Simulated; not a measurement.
# Relaxation around Bi on the In site in In₂O₃

Bi on the In site in In₂O₃, a crystal with space group R3̄c: charge state −1, in a supercell of 80 atoms whose total spin moment was set to 1 μB. The atoms were relaxed with r²SCAN.

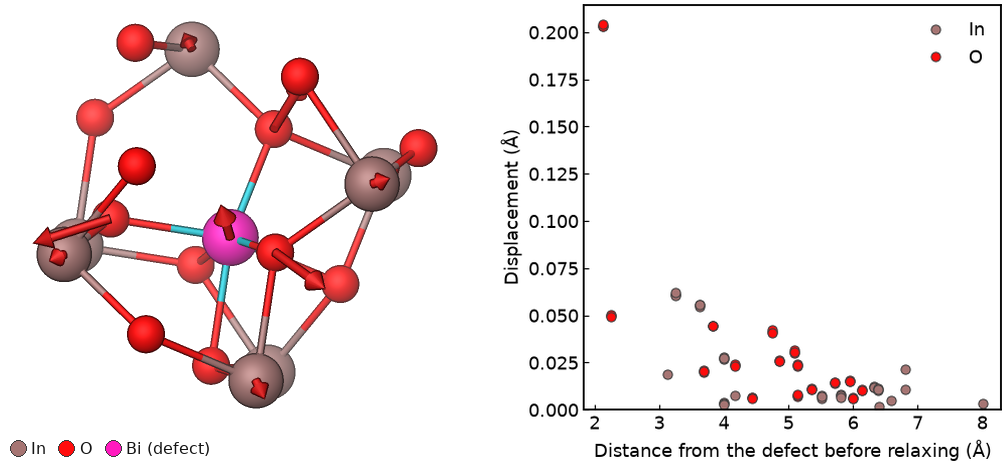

Left: the surroundings of the defect before relaxing, with arrows 7 times as long as the displacements. Right: how far each other atom moves.

The nearest neighbours of the Bi atom are six O. Their distance from it grows from 2.19 to 2.32 Å on average. Bi itself leaves the site's centre by 0.11 Å. The largest displacement of another atom is 0.20 Å; beyond 5.5 Å, half the shortest distance between a defect and its periodic image, no atom moves by more than 0.03 Å.

Run time: 7.5 min on 4 threads of Arm Neoverse V2, shared host (relaxation of atoms, r2SCAN, spin-polarised, In31BiO48, 80 atoms, charge -1, k-mesh 1×1×1, cutoff 500 eV).
